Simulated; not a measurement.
# Run report: SiO2, geometry relaxation (part 1 of 3)

- system: SiO2 (P2₁2₁2₁, 24 atoms in the cell)
- method: DFT, r2SCAN, plane-wave PAW, default files, scalar-relativistic, no spin polarisation

The structure derives from a Materials Project entry. It belongs to a series of runs on one base structure; here: functional r2SCAN, ions relaxed at fixed cell. Figures and captions count atoms from 1; the log counts them from 0 in places.

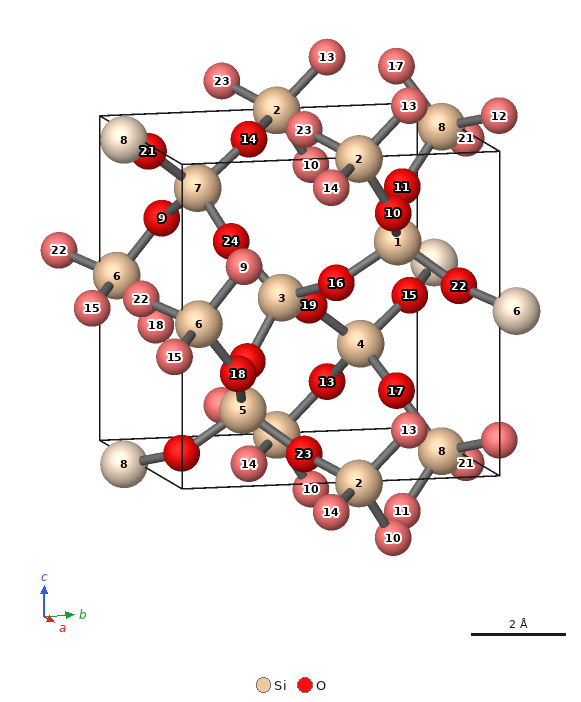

**Figure 1.** The structure as given in the input (ball-and-stick view of the cell of the calculation, seen slightly off an axis; neighbours outside the cell are drawn fainter; atoms are numbered from 1 in the order of the input). Near neighbours in the crystal (not all of them lie inside the picture): Si has 4 O at 1.61 Å; O has 2 Si at 1.61 Å.

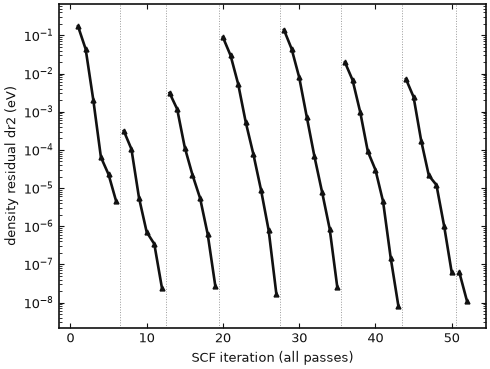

**Figure 2.** Convergence of the self-consistent field: density residual dr2 against the SCF iteration. Dotted lines part the SCF passes that the log prints in full.

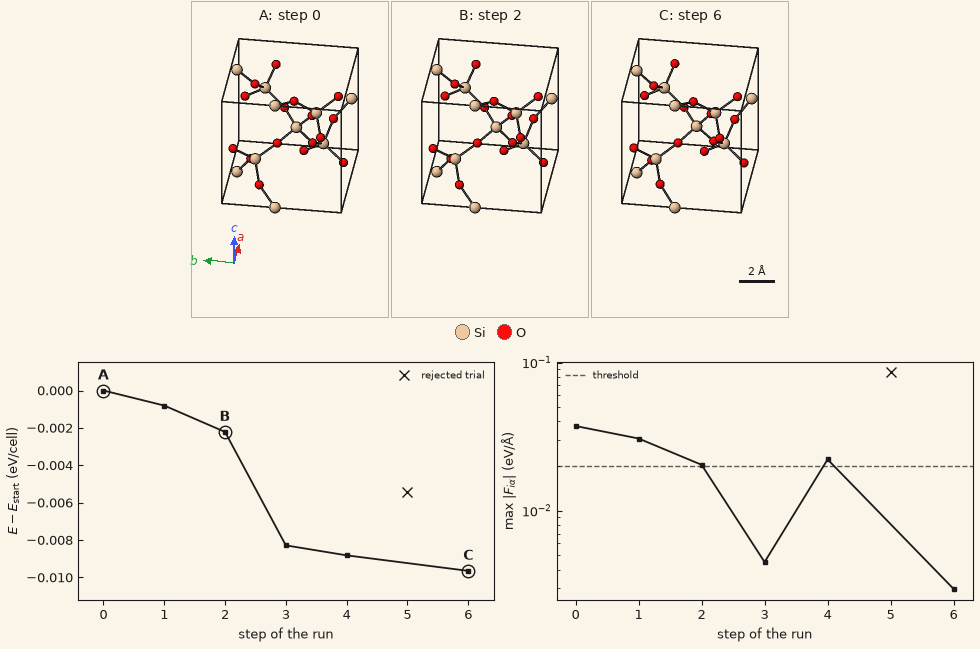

**Figure 3.** Frames of the relaxation (ball-and-stick view of the cell of the calculation, seen at an oblique angle) above the curves, on which the letters mark them (the first geometry is step 0 here and step 1 in the log).

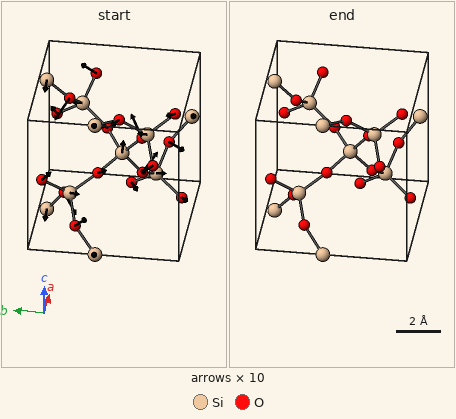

**Figure 4.** Before (left) and after (right) the relaxation, at one scale (ball-and-stick view of the cell of the calculation, seen at an oblique angle). The black arrows give the displacements, magnified 10 times. The largest moves, 0.13 Å, are those of O11, O13, O18 and O24. Largest moves by element: O 0.13 Å, Si 0.07 Å. The lattice vectors keep their values. Among the angles that change: Si7–O21–Si8 145.9° → 143.5°. The space group stays P2_12_12_1 (No. 19). Over 6 geometry steps the energy falls by 9.6 meV per cell of the calculation. The largest force component goes from 0.037 to 0.003 eV/Å. The line search rejected the trial step at point 5 (counted from 0) and went back. (Atoms are counted from 1 in the order of the input.)

The input that produced these results follows, with the program's output.

The input:
```yaml
crystal:
  lattice:
    - [6.87585118, 0.0, 0.0]
    - [0.0, 7.01170388, 0.0]
    - [0.0, 0.0, 7.01260948]
  atoms:
    - { symbol: Si, position: [0.75069111, 0.743594, 0.69513818] }
    - { symbol: Si, position: [0.00766357, 0.55508413, 0.99557787] }
    - { symbol: Si, position: [0.49233643, 0.44491587, 0.49557787] }
    - { symbol: Si, position: [0.25069111, 0.756406, 0.30486182] }
    - { symbol: Si, position: [0.74930889, 0.256406, 0.19513818] }
    - { symbol: Si, position: [0.99233643, 0.05508413, 0.50442213] }
    - { symbol: Si, position: [0.24930889, 0.243594, 0.80486182] }
    - { symbol: Si, position: [0.50766357, 0.94491587, 0.00442213] }
    - { symbol: O, position: [0.0586808, 0.18003868, 0.68629844] }
    - { symbol: O, position: [0.9413192, 0.68003868, 0.81370156] }
    - { symbol: O, position: [0.57535328, 0.80374998, 0.83567701] }
    - { symbol: O, position: [0.68966916, 0.07913924, 0.06046627] }
    - { symbol: O, position: [0.07535328, 0.69625002, 0.16432299] }
    - { symbol: O, position: [0.18966916, 0.42086076, 0.93953373] }
    - { symbol: O, position: [0.1768765, 0.93034157, 0.43621916] }
    - { symbol: O, position: [0.6768765, 0.56965843, 0.56378084] }
    - { symbol: O, position: [0.4413192, 0.81996132, 0.18629844] }
    - { symbol: O, position: [0.92464672, 0.19625002, 0.33567701] }
    - { symbol: O, position: [0.31033084, 0.57913924, 0.43953373] }
    - { symbol: O, position: [0.5586808, 0.31996132, 0.31370156] }
    - { symbol: O, position: [0.3231235, 0.06965843, 0.93621916] }
    - { symbol: O, position: [0.81033084, 0.92086076, 0.56046627] }
    - { symbol: O, position: [0.8231235, 0.43034157, 0.06378084] }
    - { symbol: O, position: [0.42464672, 0.30374998, 0.66432299] }
kpoints:
  mp_grid: { grid: [4, 4, 4] }
scf:
  occupations: { method: fermi_dirac, width: 0.01 }
hamiltonian:
  xc: r2scan
  pseudopotentials: { kind: paw }
output:
  forces: true
  stress: true
  populations: true
  efg: { quadrupole_moments_barn: { O: -0.02558 }, contact_densities: true }
relax:
  f_tol: 0.02
  max_steps: 60
```

Command:
```bash
dft run input.yaml --threads 4 --pin off --max-ram 8192MiB --backend cpu --events-out ev --progress --plain --runs-dir out
```

Output:
```
Warning: output.stress: scf.convergence.dr2_threshold = 1e-7 eV (the SCF's general default) is looser than the 2.4e-9 eV advised for a printed stress (1e-10 eV for each atom of the cell: 24). What an SCF threshold leaves in a stress goes as its square root, and in the free energy as the threshold itself, and one threshold admits the most on a small cell: of the crystals measured, under no hybrid functional and no lock of the moments, on runs that ended without the residual-converged pass, on stresses that held no estimate of that error, the worst erred by over 100 MPa in a component at 1e-7 eV an atom and by under 5 at 1e-10. Every solve of this run answers to scf.convergence.dr2_threshold, and the tensor of one is reported: a single SCF on the reported geometry and on this run's grids (its basis.xc_grid and basis.ecutrho_ratio typed), with scf.convergence.dr2_threshold at 2.4e-9 eV or tighter, prints it and tightens no other solve. Else set scf.convergence.dr2_threshold to 2.4e-9 eV or tighter. The threshold is an SCF's pass mark: one that does not reach it within its budget of iterations ends unconverged, or closes short of it on a stop that the run arms, and scf.convergence.dr2_threshold's page says what that costs each kind of run
Engine: dft, aarch64-unknown-linux-gnu
Pseudopotentials: kind: paw
Pseudopotential: Si, paw, valence charge 4, recommended cutoff 500 eV (meta_gga), Si.paw
Pseudopotential: O, paw, valence charge 6, recommended cutoff 500 eV (meta_gga), O.paw
Functional definition: r2SCAN
  parameter k0 = 0.174
  parameter k1 = 0.065
  parameter a1 = 4.9479
  exchange = r2scan_x(k0 = k0, k1 = k1, a1 = a1)
  correlation = r2scan_c
Crystal: 24 atoms, lattice volume = 338.088 Å³
Basis set: ecut = 500 eV, 8573 PW (Γ), exchange–correlation on 216×216×216 points (64 copies of the dense FFT grid, shifted against one another)
Bands: 88, of which v1, the nominal top of the filled ones, is band 64 counted from 1 (63 counted from 0)
Symmetry: 4 space group operations
Space group: P212121 (ITA 19), of the structure as read, at distance tolerance 7.0e-5 Å
k-points: 27 of 64 (time reversal used)
Non-local potential: Si, projectors of the file, l = 0: 2, l = 1: 2, l = 2: 2
Non-local potential: O, projectors of the file, l = 0: 2, l = 1: 2, l = 2: 1
PAW form: soft (Blöchl's): semilocal exchange-correlation on the pseudo side does not see the compensation charge
PAW frozen core: Si, regenerated for the run's functional (the file was generated under x = pbe(κ = 0.804, μ = 0.2195149727645171), c = pbe(β = 0.06672455060314922))
PAW frozen core: O, regenerated for the run's functional (the file was generated under x = pbe(κ = 0.804, μ = 0.2195149727645171), c = pbe(β = 0.06672455060314922))
PAW one-centre angular grid: Si, 302 points (default); XC on 160 Gauss nodes
PAW one-centre angular grid: O, 302 points (default); XC on 160 Gauss nodes
Initial density: superposition of atomic densities (neutral atoms: chi_scale 0, normalization atom), corrected by the library's trained network
Initial wavefunctions: pseudopotential atomic-orbital guess
Functional: x = r2scan, c = r2scan; τ floored in thin density (d = 2e-4 eV/Å³)
SCF iter   1: F=—  HF=-14239.928443 eV  |F-HF|=—  |Δ(HF+E_count)|=         —  Δρ=7.16e-3  dr2=1.73e-1  dr2_τ=2.13e0  ethr=1.77e-3  ⟨swp⟩=7.2  Hψ=11547  notcnv=0  defer=113
preconditioner: auto → Resta (q_TF=auto, 2.321 Å⁻¹)  ε∞=2.6  [insulator: Δε(μ)=6.422 eV  Ē_g=17.969 eV  σ=0.010 eV  W_gap=1.00  n_scr=80 (ndim 8)  ℏωp=22.8 eV  f_vac=0.212  D(μ)=0.00/eV (n_scr^D=0)  ε∞_Penn≈2.6]
SCF iter   2: F=—  HF=-14240.601528 eV  |F-HF|=—  |Δ(HF+E_count)|=   6.73e-1  Δρ=4.53e-3  dr2=4.37e-2  dr2_τ=4.17e-3  ethr=1.36e-4  ⟨swp⟩=3.1  Hψ=4767  notcnv=0  defer=507
SCF iter   3: F=—  HF=-14240.596896 eV  |F-HF|=—  |Δ(HF+E_count)|=   4.63e-3  Δρ=7.96e-4  dr2=2.04e-3  dr2_τ=4.34e-4  ethr=3.41e-5  ⟨swp⟩=2.0  Hψ=3306  notcnv=0  defer=507
SCF iter   4: F=—  HF=-14240.597202 eV  |F-HF|=—  |Δ(HF+E_count)|=   3.06e-4  Δρ=1.97e-4  dr2=6.43e-5  dr2_τ=7.30e-6  ethr=1.60e-6  ⟨swp⟩=2.3  Hψ=3689  notcnv=0  defer=507
SCF iter   5: F=—  HF=-14240.597220 eV  |F-HF|=—  |Δ(HF+E_count)|=   1.82e-5  Δρ=8.57e-5  dr2=2.28e-5  dr2_τ=1.08e-6  ethr=5.02e-8  ⟨swp⟩=2.0  Hψ=3597  notcnv=0  defer=507
SCF iter   6: F=-14240.597219 eV  HF=-14240.597220 eV  |F-HF|=1.17e-6  |Δ(HF+E_count)|=   1.66e-7  Δρ=3.73e-5  dr2=4.49e-6  dr2_τ=9.14e-8  ethr=7.81e-9  ⟨swp⟩=4.0  Hψ=7232  notcnv=0
SCF 1 converged in 6 iterations: F = -14240.597219 eV  dr2 = 4.49e-6
  greatest PAW one-centre occupation: 0.870 electrons in one spin orbital (limit 2), on the O atom at site 16 (counted from 0), in its partial waves of l = 0
relax step   1: F+E_penalty+E_count = -14240.59721910 eV  Δ(F+E_penalty+E_count) = +0.000e0 eV  max|allowed force component| = 3.726e-2 eV/Å  Δτ_max = 0.0000 Å  (6 SCF iters, dr2 threshold 1.00e-5 eV, accepted)
Initial density: handed on by an earlier stage of this run
Initial wavefunctions: those handed on with the density
iter 1 solved again at ethr=2.54e-7 eV; its pass at ethr=3.10e-3 eV (dr2=3.25e-4 eV) is discarded
SCF iter   1: F=—  HF=-14240.597513 eV  |F-HF|=—  |Δ(HF+E_count)|=         —  Δρ=4.02e-4  dr2=3.14e-4  dr2_τ=3.62e-3  ethr=2.54e-7  ⟨swp⟩=2.8  Hψ=7461  notcnv=0  defer=505
preconditioner: auto → Resta (q_TF=auto, 2.321 Å⁻¹)  ε∞=2.6  [insulator: Δε(μ)=6.380 eV  Ē_g=17.889 eV  σ=0.010 eV  W_gap=1.00  n_scr=80 (ndim 8)  ℏωp=22.8 eV  f_vac=0.213  D(μ)=0.00/eV (n_scr^D=0)  ε∞_Penn≈2.6]
SCF iter   2: F=—  HF=-14240.597592 eV  |F-HF|=—  |Δ(HF+E_count)|=   7.84e-5  Δρ=2.28e-4  dr2=1.05e-4  dr2_τ=6.93e-6  ethr=2.45e-7  ⟨swp⟩=2.0  Hψ=3519  notcnv=0  defer=505
SCF iter   3: F=—  HF=-14240.597590 eV  |F-HF|=—  |Δ(HF+E_count)|=   1.78e-6  Δρ=5.36e-5  dr2=5.47e-6  dr2_τ=1.22e-6  ethr=8.23e-8  ⟨swp⟩=2.1  Hψ=3292  notcnv=0  defer=505
SCF iter   4: F=—  HF=-14240.598022 eV  |F-HF|=—  |Δ(HF+E_count)|=   4.33e-4  Δρ=2.12e-5  dr2=7.04e-7  dr2_τ=6.85e-8  ethr=4.28e-9  ⟨swp⟩=2.0  Hψ=3402  notcnv=0  defer=505
SCF iter   5: F=—  HF=-14240.598023 eV  |F-HF|=—  |Δ(HF+E_count)|=   5.56e-7  Δρ=1.15e-5  dr2=3.42e-7  dr2_τ=4.17e-8  ethr=7.81e-11  ⟨swp⟩=5.0  Hψ=8964  notcnv=0
SCF iter   6: F=-14240.598023 eV  HF=-14240.598023 eV  |F-HF|=1.18e-8  |Δ(HF+E_count)|=   4.98e-8  Δρ=3.05e-6  dr2=2.42e-8  dr2_τ=1.03e-9  ethr=7.81e-11  ⟨swp⟩=3.0  Hψ=8566  notcnv=0
SCF 2 converged in 6 iterations: F = -14240.598023 eV  dr2 = 2.42e-8
  greatest PAW one-centre occupation: 0.870 electrons in one spin orbital (limit 2), on the O atom at site 19 (counted from 0), in its partial waves of l = 0
relax step   2: F+E_penalty+E_count = -14240.59802288 eV  Δ(F+E_penalty+E_count) = -8.038e-4 eV  max|allowed force component| = 3.069e-2 eV/Å  Δτ_max = 0.0025 Å  (6 SCF iters, accepted)
SCF iter   1: F=—  HF=-14240.596990 eV  |F-HF|=—  |Δ(HF+E_count)|=         —  Δρ=1.29e-3  dr2=3.11e-3  dr2_τ=4.52e-2  ethr=2.86e-5  ⟨swp⟩=3.7  Hψ=5051  notcnv=0  defer=505
preconditioner: auto → Resta (q_TF=auto, 2.321 Å⁻¹)  ε∞=2.6  [insulator: Δε(μ)=6.382 eV  Ē_g=17.896 eV  σ=0.010 eV  W_gap=1.00  n_scr=80 (ndim 8)  ℏωp=22.8 eV  f_vac=0.214  D(μ)=0.00/eV (n_scr^D=0)  ε∞_Penn≈2.6]
SCF iter   2: F=—  HF=-14240.599069 eV  |F-HF|=—  |Δ(HF+E_count)|=   2.08e-3  Δρ=7.58e-4  dr2=1.17e-3  dr2_τ=6.71e-5  ethr=2.43e-6  ⟨swp⟩=2.2  Hψ=4476  notcnv=0  defer=505
SCF iter   3: F=—  HF=-14240.598998 eV  |F-HF|=—  |Δ(HF+E_count)|=   7.10e-5  Δρ=2.38e-4  dr2=1.15e-4  dr2_τ=2.10e-5  ethr=9.18e-7  ⟨swp⟩=2.0  Hψ=3544  notcnv=0  defer=505
SCF iter   4: F=—  HF=-14240.598989 eV  |F-HF|=—  |Δ(HF+E_count)|=   9.19e-6  Δρ=1.14e-4  dr2=2.23e-5  dr2_τ=2.26e-6  ethr=9.01e-8  ⟨swp⟩=2.9  Hψ=3875  notcnv=0  defer=505
SCF iter   5: F=—  HF=-14240.599436 eV  |F-HF|=—  |Δ(HF+E_count)|=   4.47e-4  Δρ=4.62e-5  dr2=5.45e-6  dr2_τ=8.66e-7  ethr=1.74e-8  ⟨swp⟩=2.0  Hψ=3457  notcnv=0  defer=505
SCF iter   6: F=—  HF=-14240.599435 eV  |F-HF|=—  |Δ(HF+E_count)|=   1.22e-6  Δρ=1.64e-5  dr2=6.22e-7  dr2_τ=4.13e-8  ethr=4.26e-9  ⟨swp⟩=2.0  Hψ=2991  notcnv=0  defer=505
SCF iter   7: F=-14240.599435 eV  HF=-14240.599435 eV  |F-HF|=1.06e-8  |Δ(HF+E_count)|=   1.61e-7  Δρ=3.33e-6  dr2=2.72e-8  dr2_τ=4.02e-9  ethr=7.81e-11  ⟨swp⟩=3.0  Hψ=9098  notcnv=0
SCF 3 converged in 7 iterations: F = -14240.599435 eV  dr2 = 2.72e-8
relax step   3: F+E_penalty+E_count = -14240.59943480 eV  Δ(F+E_penalty+E_count) = -1.412e-3 eV  max|allowed force component| = 2.039e-2 eV/Å  Δτ_max = 0.0096 Å  (7 SCF iters, accepted)
```

Timing: the run behind this (24 atoms in its input) took 6.1 min of wall time on 4 threads of Arm Neoverse V1, with a peak memory of 2.4 GiB. The host was shared, and the program was a development build.
